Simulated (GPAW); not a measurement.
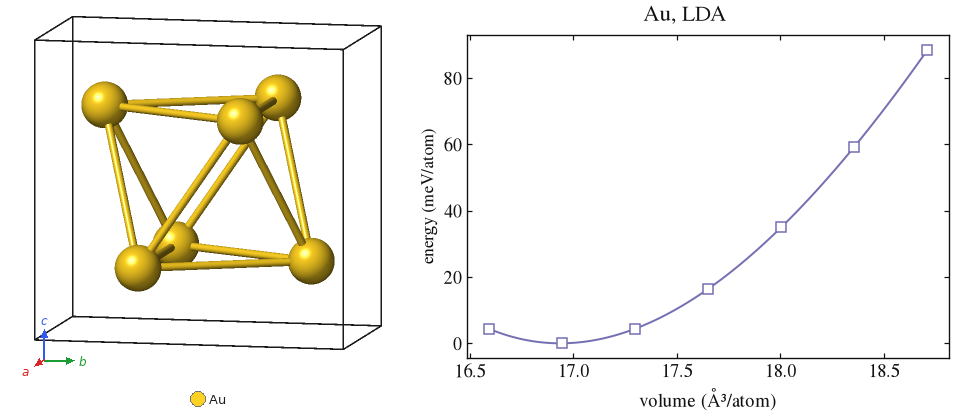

Plotted: energy against volume for Au, space group Cmcm (No. 63). The conventional cell is drawn beside the plot.

Cell as given: a = 2.920 Å, b = 2.920 Å, c = 4.893 Å, α = 90.00°, β = 90.00°, γ = 122.19°; 2 atoms.

How it was computed, with GPAW 26.7.0: PAW DFT in plane waves, on a grid or in atomic orbitals, no spin polarisation; energies at scaled volumes of the given cell, shape and fractions fixed, counted from the fit's minimum, third-order Birch-Murnaghan fit. Level: LDA.

```tsv
setting	value
k mesh	9×9×5
occupations	Fermi–Dirac
smearing width	0.05 eV
potentials	GPAW PAW data sets (gpaw data 1.2.1)
wave cutoff	600 eV
program settings	basis pw
```

This calculation gives: equilibrium volume 16.94 Å³/atom and bulk modulus 192 GPa.

Now the level changes from LDA to PBE. The second calculation uses k mesh 11×11×6. How do these quantities change?

The equilibrium volume rises from 16.94 to 18.28 Å³/atom (+7.9 %) and the bulk modulus falls from 192 to 136 GPa (−29 %). As usual, the local density approximation binds more tightly than this gradient-corrected functional.

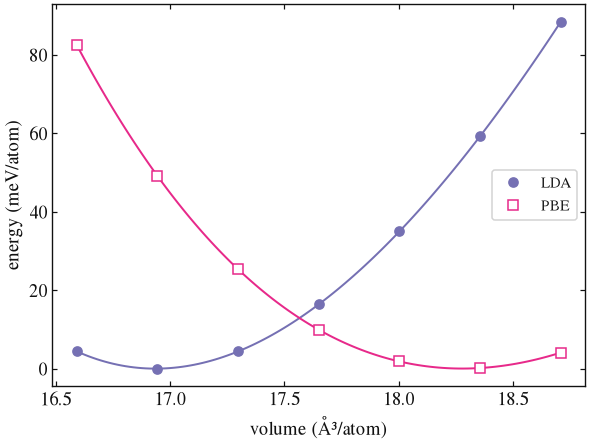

The two results together.

For both, limits of the calculation: spin-orbit coupling left out, heavy elements; shape and atomic fractions are frozen while scaling, which makes layered, chain and framework solids too stiff.

V0 and the bulk modulus come from third-order Birch–Murnaghan fits.

Wall-clock times with 2 atoms in the input: LDA equation of state, 8.9 min; PBE equation of state, 16 min. They ran on one thread of Intel Xeon at 2.7 GHz. Each time covers all that its run computed. The hosts were shared with other jobs, which can slow a run.
